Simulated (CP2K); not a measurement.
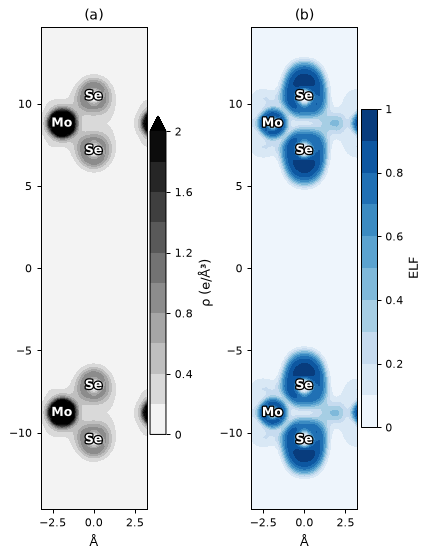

Figure 1: MoSe2 (slab). (a) valence pseudo-density; (b) ELF on the (110) plane of the calculation cell, a cut from vacuum to vacuum.

Not relaxed (largest force 0.5 eV/Å).

The calculation used Kohn-Sham DFT of a periodic cell, PBE, GTH-PBE with UZH-TZVP basis in CP2K.

**Interpret the plot.**

- Atoms in the plane: Se and Mo.
- Mo–Se (2.53 Å): ρ at the midpoint is about 0.51 e/Å³; the ELF is about 0.50 at the midpoint.
- The density dies away to nearly zero in the vacuum.
- The features right at Mo lie inside the core regions, where the map follows smoothed inner orbitals and isn't to be read closely.

Cost: the CP2K run behind this needed 43 s on 2 MPI ranks of Arm Neoverse V1. Command: `OMP_NUM_THREADS=1 mpirun -n 2 cp2k.psmp -i mose2_workfunction.inp -o mose2_workfunction.out`. The host was shared with other jobs.
